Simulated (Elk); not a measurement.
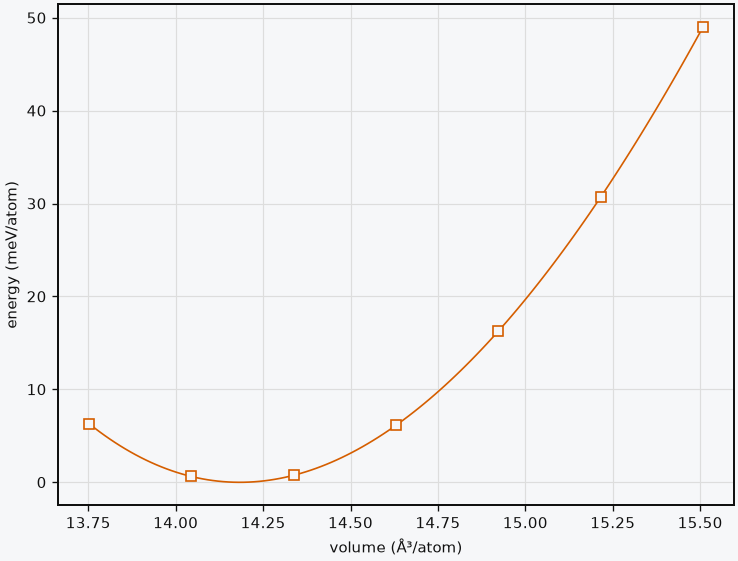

The figure shows the energy against volume for TiSi, space group Cmmm (No. 65).

Cell as given: a = 2.790 Å, b = 2.790 Å, c = 3.804 Å, α = 90.00°, β = 90.00°, γ = 98.76°; 2 atoms.

Method: all-electron LAPW DFT, no spin polarisation; energies at scaled volumes of the given cell, shape and fractions fixed, counted from the fit's minimum, third-order Birch-Murnaghan fit (Elk 11.2.3 (patched build)). Level: PBEsol.

- k mesh: 10×10×7
- occupations: Fermi–Dirac
- smearing width: 0.05 eV
- potentials: APW+lo converged
- program settings: rgkmax 10

Give the fitted equation-of-state parameters.

A third-order Birch–Murnaghan fit gives V0 = 14.18 Å³/atom, B0 = 147 GPa and B′ = 3.9.

Note: shape and atomic fractions are frozen while scaling, which makes layered, chain and framework solids too stiff.

Cost: the PBEsol equation of state behind this (2 atoms in its input) took 8.1 min of wall time on 2 threads of Intel Xeon 6975P-C (Granite Rapids). The command was `OMP_NUM_THREADS=2 elk`. The host was shared with other jobs, which can slow a run.
